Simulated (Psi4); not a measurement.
**AsH3 (arsine): wB97X-V/cc-pVTZ**

What is the vertical singlet–triplet gap of AsH3 (arsine) at wB97X-V/cc-pVTZ? 

Program for the calculation: Psi4 1.11.

6 further runs of the same task are left out: 5 that didn't finish, 1 set aside as unsound or not needed.

**The experiment to reproduce.**

NIST CCCBDB quotes, for the gas: dipole moment 0.2 D.

The runs below are set against these values where they give the same quantity.

### 1 The system as given

The species is AsH3 (4 atoms), meant as a singlet with charge 0. SMILES: `[AsH3]`. Geometry: relaxed at PBE0-D4/def2-TZVP.

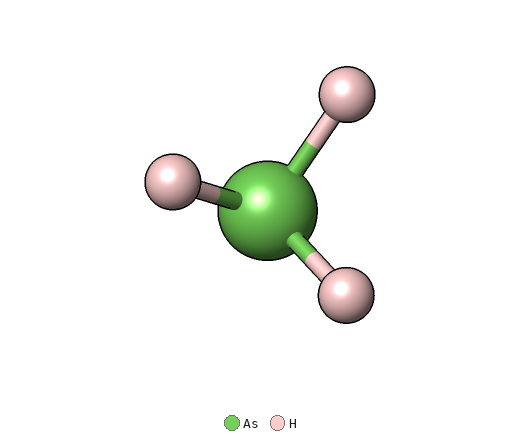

Viewed from a chosen angle; arsenic green, hydrogen pink.

### 2 A single-point energy at wB97X-V/cc-pVTZ

The input, ash3.xyz:

```xyz
4
AsH3
As    -0.215800     0.487600    -0.346000
H      0.349900     0.630300     1.059400
H     -1.068000    -0.705500     0.061100
H      0.933900    -0.412500    -0.774500
```

The input, ash3.py:

```python
import psi4

psi4.set_memory(1600000000)
psi4.set_num_threads(1)
psi4.set_output_file('output.dat', False)

with open('ash3.xyz') as f:
    atoms = ''.join(f.readlines()[2:])
mol = psi4.geometry('0 1\n' + atoms + 'symmetry c1')

psi4.set_options({
    'basis': 'cc-pVTZ',
    'puream': True,
    'e_convergence': 1e-09,
    'd_convergence': 1e-08,
    'scf_type': 'pk',
    'dft_radial_points': 99,
    'dft_spherical_points': 590,
})

e_tot, wfn = psi4.energy('wb97x-v', return_wfn=True)
print(f'wb97x-v energy: {e_tot:.10f} Eh')
```

Run with:

```
$ python ash3.py
```

output.dat:

```text
[...]
  Running in c1 symmetry.
[...]
  Nuclear repulsion =   35.153177936618192
[...]
  Multiplicity = 1
[...]
  Nalpha       = 18
  Nbeta        = 18
[...]
    Number of basis functions: 85
[...]
   @RKS iter   1: -2236.50426547424877   -2.26561e+00   2.36454e-02 ADIIS/DIIS
[...]
   @RKS iter  10: -2237.49531706326934   -1.45519e-11   4.30774e-09 DIIS
[...]
    Orbital Energies [Eh]
    ---------------------
    Doubly Occupied:
       1A   -425.679546     2A    -53.876344     3A    -48.154209
       4A    -48.154209     5A    -48.152732     6A     -7.097708
       7A     -5.155961     8A     -5.155960     9A     -5.150701
      10A     -1.752017    11A     -1.752017    12A     -1.748017
      13A     -1.748017    14A     -1.745665    15A     -0.762831
      16A     -0.467480    17A     -0.467476    18A     -0.372632
[...]
  @RKS Final Energy: -2237.49531706326934
   => Energetics <=
    Nuclear Repulsion Energy =             35.1531779366181922
    One-Electron Energy =               -3186.0347798670914017
    Two-Electron Energy =                 978.6913857881891090
    DFT Exchange-Correlation Energy =     -65.4557656254448261
    Empirical Dispersion Energy =           0.0000000000000000
    VV10 Nonlocal Energy =                  0.1506647044588867
    Total Energy =                      -2237.4953170632697947
[...]
 Multipole Moments:
 ------------------------------------------------------------------------------------
     Multipole            Electronic (a.u.)      Nuclear  (a.u.)        Total (a.u.)
 ------------------------------------------------------------------------------------
 L = 1.  Multiply by 2.5417464519 to convert [e a0] to [Debye]
 Dipole X            :         -0.8211023            0.8719188            0.0508164
 Dipole Y            :          1.8553329           -1.9702011           -0.1148682
 Dipole Z            :         -1.3164769            1.3979791            0.0815022
 Magnitude           :                                                    0.1497318
[...]
```

Standard output:

```text
wb97x-v energy: -2237.4953170633 Eh
```

It took 2.2 min on 1 thread of AMD EPYC, shared host; peak memory 1.7 GiB.

### 3 The triplet, same level

ash3.xyz is that of step 2.

The input, ash3_ase.py:

```python
import numpy as np
from ase.calculators.psi4 import Psi4
from ase.io import read

a = read('ash3.xyz')
calc = Psi4(atoms=a, method='wb97x-v', basis='cc-pVTZ', memory='1600MB', num_threads=1, charge=0, multiplicity=3, label='psi4-calc', reference='uks')
calc.psi4.set_options({'puream': True, 'e_convergence': 1e-09, 'd_convergence': 1e-08, 'scf_type': 'pk', 'dft_radial_points': 99, 'dft_spherical_points': 590, 'maxiter': 100})
a.calc = calc

print(f'energy: {a.get_potential_energy():.6f} eV')
```

Run with:

```
$ python ash3_ase.py
```

psi4-calc.dat:

```text
[...]
  Running in c1 symmetry.
[...]
  Nuclear repulsion =   35.153177936618192
[...]
  Multiplicity = 3
[...]
  Nalpha       = 19
  Nbeta        = 17
[...]
    Number of basis functions: 85
[...]
   @UKS iter   1: -2236.43246316146542   -2.19380e+00   2.24906e-02 DIIS/ADIIS
[...]
   @UKS iter  28: -2237.26968612155906    1.46429e-10   9.93949e-09 DIIS
[...]
   @S^2 Observed:                2.005262744E+00
[...]
    Orbital Energies [Eh]
    ---------------------
    Alpha Occupied:
       1A   -425.726543     2A    -53.920884     3A    -48.200684
       4A    -48.198672     5A    -48.197089     6A     -7.145213
       7A     -5.207642     8A     -5.202178     9A     -5.196308
      10A     -1.801910    11A     -1.801187    12A     -1.797995
      13A     -1.792412    14A     -1.791408    15A     -0.802952
      16A     -0.501392    17A     -0.498806    18A     -0.450644
      19A     -0.152139
    Alpha Virtual:
      20A      0.067908    21A      0.093629    22A      0.245069
      23A      0.248963    24A      0.252960    25A      0.301913
[...]
  @UKS Final Energy: -2237.26968612155906
   => Energetics <=
    Nuclear Repulsion Energy =             35.1531779366181922
    One-Electron Energy =               -3184.3721289324639656
    Two-Electron Energy =                 977.2419718086773628
    DFT Exchange-Correlation Energy =     -65.4433659067009046
    Empirical Dispersion Energy =           0.0000000000000000
    VV10 Nonlocal Energy =                  0.1506589723098783
    Total Energy =                      -2237.2696861215595163
[...]
 Multipole Moments:
 ------------------------------------------------------------------------------------
     Multipole            Electronic (a.u.)      Nuclear  (a.u.)        Total (a.u.)
 ------------------------------------------------------------------------------------
 L = 1.  Multiply by 2.5417464519 to convert [e a0] to [Debye]
 Dipole X            :         -0.9221160            0.8719188           -0.0501972
 Dipole Y            :          1.9906812           -1.9702011            0.0204801
 Dipole Z            :         -1.4255690            1.3979791           -0.0275898
 Magnitude           :                                                    0.0608309
[...]
```

Standard output:

```text
energy: -60879.209070 eV
```

Run time: 4.3 min. Hardware: 1 thread of AMD EPYC, shared host; peak memory 1.7 GiB.

### 4 Summary of results

Level: wB97X-V/cc-pVTZ.

```
                                        quantity           value
                           singlet: total energy  -2237.49532 Eh
                          singlet: dipole moment          0.38 D
                            singlet: HOMO energy       -10.14 eV
                            singlet: LUMO energy         2.62 eV
                          singlet: HOMO–LUMO gap        12.76 eV
                           triplet: total energy  -2237.26969 Eh
                          triplet: dipole moment          0.15 D
     triplet: HOMO energy (highest over α and β)        -4.14 eV
      triplet: LUMO energy (lowest over α and β)        -3.50 eV
                                   triplet: ⟨S²⟩           2.005
vertical energy of the triplet above the singlet        6.140 eV
```

In words: At this shape the triplet lies 6.14 eV (592 kJ/mol) above the singlet. At wB97X-V/cc-pVTZ: Experiment gives 0.20 D for the dipole moment (NIST CCCBDB), so the computed value is 0.18 D (90 %) too high.
